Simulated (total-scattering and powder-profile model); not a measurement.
# When intensities mislead: texture in SrRu₂Ge₂

SrRu₂Ge₂ (space group I4/mmm, No. 139); a = 4.322 Å and c = 10.334 Å (computed by DFT). The lines were simulated for Cu Kα₁ radiation, once for crystallites that point in all directions alike and once for a sample with a preferred orientation. Lines that stand closer than their width are drawn as one, and each pattern is scaled to its own strongest.

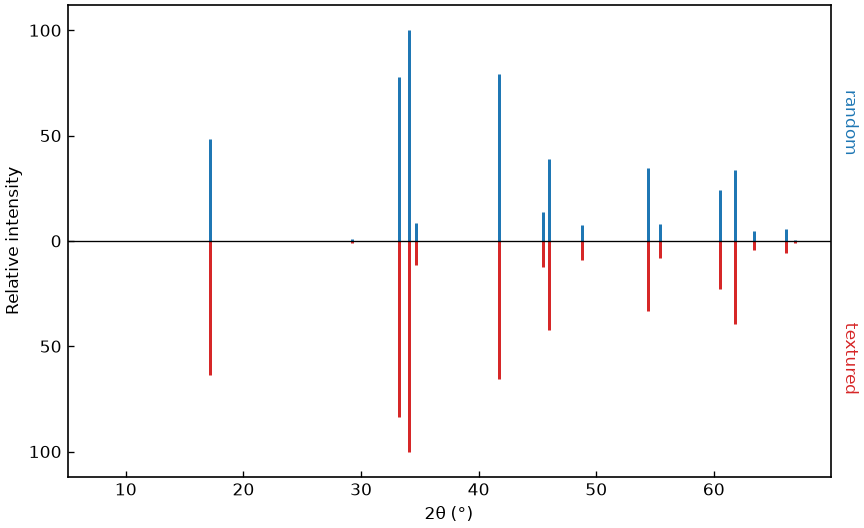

The clearest sign is the peak at 17.1°, (002): 48 % of the strongest in the random powder, 64 % in the textured one. The texture follows the March–Dollase function with parameter 1.2, over 1: crystallites lie mostly with (110) planes standing on the sample's surface, as needles do, and reflections of planes near to (110) lose. Positions don't change, so such a pattern still fits the lattice but not the intensities that the structure alone would give. Whether SrRu₂Ge₂ takes this structure at room conditions isn't tested here.
